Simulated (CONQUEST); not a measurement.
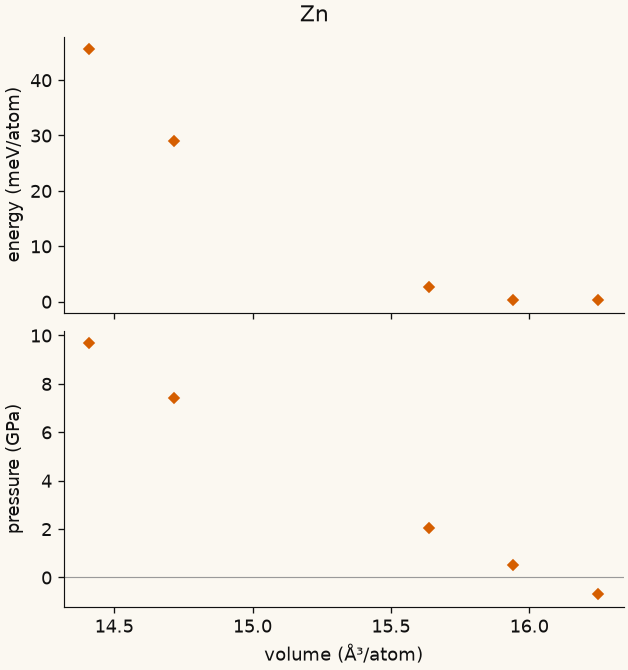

The figure shows the energy and pressure against volume for Zn, space group P6_3/mmc (No. 194).

Structure:
```
CELL_PARAMETERS angstrom
2.67000 0.00000 0.00000
0.00000 4.62458 0.00000
0.00000 0.00000 4.96600
ATOMIC_POSITIONS crystal
Zn 0.00000 0.33333 0.25000
Zn 0.50000 0.83333 0.25000
Zn 0.00000 0.66667 0.75000
Zn 0.50000 0.16667 0.75000
```

Method: DFT in numerical atomic orbitals with pseudopotentials, no spin polarisation; energies at scaled volumes of the given cell, shape and fractions fixed, counted from the fit's minimum, third-order Birch-Murnaghan fit (CONQUEST 1.3). Level: PBE.

- k mesh: 10×6×6
- occupations: Fermi–Dirac
- smearing width: 0.05 eV
- potentials: PseudoDojo NC PBE
- program settings: basis SZP, grid points 32,48,48

The points at volume 15.02 Å³/atom and 15.33 Å³/atom are left out of the plot. What values does the calculation give there?

| volume (Å³/atom) | energy (meV/atom) | pressure (GPa) |
| --- | --- | --- |
| 15.02 | 16.64 | 5.57 |
| 15.33 | 7.97 | 3.56 |

Keep in mind: small atomic basis; shape and atomic fractions are frozen while scaling, which makes layered, chain and framework solids too stiff.

Cost: the PBE equation of state behind this needed 4.1 min on one thread of Intel Xeon Platinum 8488C (Sapphire Rapids). The host was shared with other jobs, which can slow a run.
